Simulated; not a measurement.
# ε₂ of GaSe: r²SCAN, PBE and LDA compared

GaSe, hexagonal, space group P6₃/mmc (No. 194), with a = 3.742 Å and c = 15.919 Å. The same cell was run with r²SCAN, PBE and LDA on 9 × 9 × 2 k-points, from independent transitions between the bands. The plot shows ε₂ for a field along the optic axis.

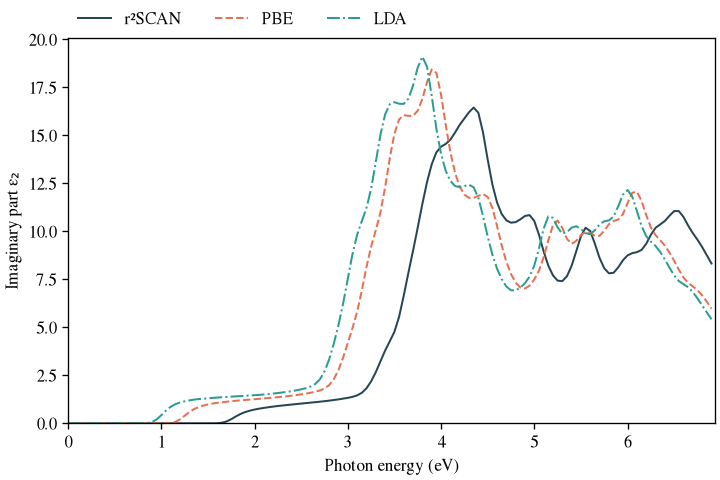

| functional | smallest vertical gap (eV) | ε∞, field along the optic axis |
| --- | --- | --- |
| r²SCAN | 1.73 | 7.64 |
| PBE | 1.21 | 8.80 |
| LDA | 0.98 | 9.44 |

r²SCAN opens the widest vertical gap, 1.73 eV, 0.75 eV more than LDA, and has the lowest ε∞. Moved up by 0.55 eV, the curve of LDA stays within 14 % of the tallest peak from that of r²SCAN. Small bumps can be left over from the k-mesh. The attraction between electron and hole is left out; it would move strength to lower energies. Local fields are left out. All of these functionals as a rule give too small a gap.

Unless a measurement is named, the values are calculated.

Measured cost of the runs behind these results (SCF and optical response, GaSe, 8 atoms, k-mesh 7×7×2, dense mesh 9×9×2), all on 4 threads of Intel Xeon Platinum 8252C at 3.80GHz (Skylake/Cascade Lake), shared host:

| level | cutoff | wall time |
| --- | --- | --- |
| PBE | 420 eV | 97 s |
| LDA | 420 eV | 1.7 min |
| r2SCAN | 500 eV | 3.1 min |
